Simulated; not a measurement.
# CO₂: zone-centre modes as displacements

CO₂ in the tetragonal space group I4̄2d; a = 4.013 Å and c = 6.024 Å. The arrows show how the atoms move in three of the vibrations at the zone centre; half a period later all arrows turn round. Modes computed with RPBE by linear response (a plane-wave cutoff of 420 eV and 8 × 8 × 8 k-points), at the computed lattice constants.

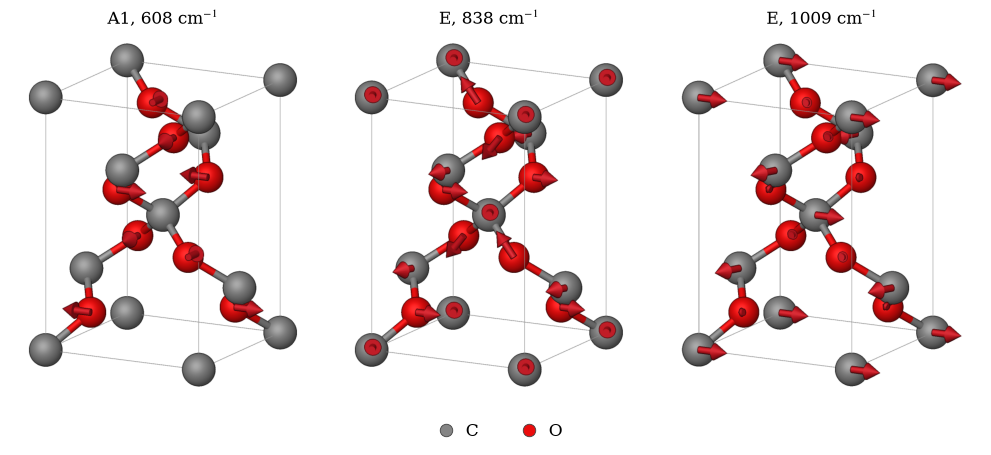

- The A1 mode at 608 cm⁻¹: only O atoms move.
- The E mode at 838 cm⁻¹ is twofold, so the motion can also point elsewhere; in it O has 78 % of the kinetic energy.
- The E mode at 1009 cm⁻¹ is twofold, so the motion can also point elsewhere; in it C has 84 % of the kinetic energy.

Cost of the run (DFPT phonons, RPBE, CO2, 6 atoms, k-mesh 8×8×8, cutoff 420 eV): 17 s of wall time on 8 threads of Intel Xeon Platinum 8488C (Sapphire Rapids), shared host.
